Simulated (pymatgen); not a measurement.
# FeSb₂ seen with X-rays and with neutrons

FeSb₂ in the orthorhombic space group Pnnm, a = 5.823 Å, b = 6.523 Å and c = 3.194 Å. Both patterns were computed from this one structure by kinematic theory, for X-rays of 0.7749 Å and neutrons of 2.0775 Å (nuclear scattering alone). The axis Q = 4π sin θ/λ doesn’t depend on the wavelength, so lines of the same planes stand at the same place.

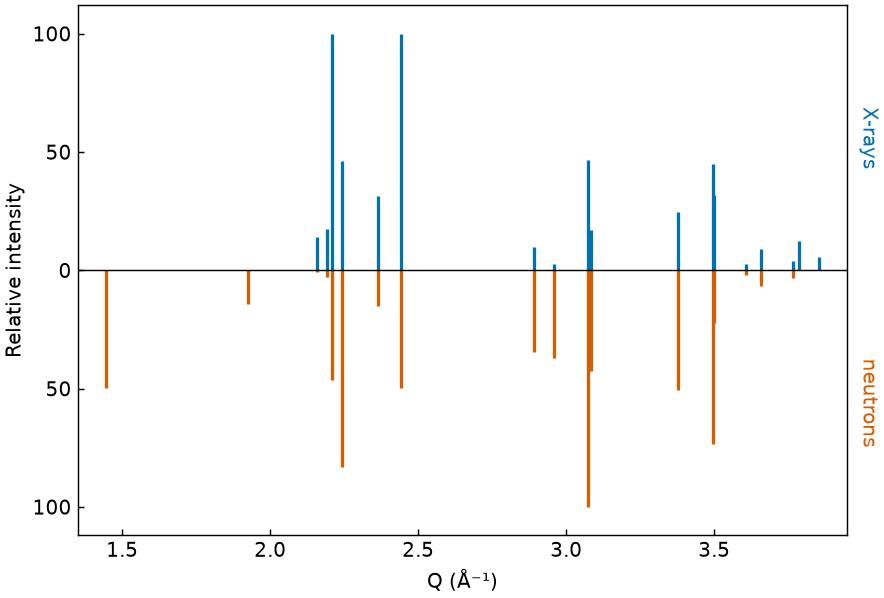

In the range that both cover, (111) (d = 2.573 Å) is the strongest line with X-rays and (211) (d = 2.043 Å) with neutrons. (211) goes from 47 % with X-rays to 100 % with neutrons. (120) goes from 100 % with X-rays to 46 % with neutrons. X-rays scatter from electrons, so Sb with 51 of them outweighs Fe with 26, and the atoms' scattering falls off towards high Q. Neutrons scatter from nuclei, without such a fall-off, and with scattering lengths that have nothing to do with the number of electrons: 5.6 fm for Sb and 9.4 fm for Fe. The X-ray pattern was computed with a B factor of 0.2 Å², the neutron pattern with B factors of 0.9 to 1.0 Å². Both patterns are scaled to their strongest line in the range shown; lines under about 1 % are missing.

What the underlying runs cost (pymatgen, FeSb2), all on 1 thread of Arm Neoverse V2, shared host:

| run | wall time |
| --- | --- |
| X-ray powder pattern | 1.3 s |
| neutron powder pattern | 1.2 s |
